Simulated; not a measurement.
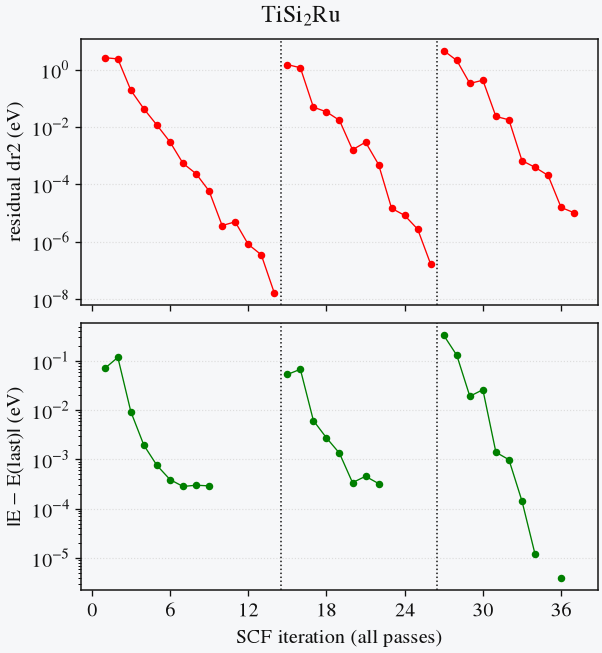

The plot shows the SCF iterations of a calculation: density residual dr2, distance of the Harris–Foulkes energy from its last value in each pass. Each stretch between dotted lines is the SCF of one geometry step of a relaxation. Energy differences below 3 × 10⁻⁶ eV aren't drawn. The starting density is a sum of atomic densities corrected by a trained network.

The run: TiSi₂Ru (P2/m, 16 atoms in the cell), by DFT r2SCAN, scalar-relativistic, plane waves, PAW; cutoff 500 eV, 6×6×6 k-mesh, Gaussian smearing of 0.1 eV.

> How did this run end?

It was still iterating, at step 37, when the time limit ended it. There are 3 passes, of 14, 12 and 11 iterations. In pass 3, the residual is still falling at the last step (down to 10⁻⁵).

Timing: the r2SCAN cell relaxation behind this was stopped at its time limit after 4.7 min of wall time on 2 threads of virtual AMD Turin (Zen 5). Shared host; development build.
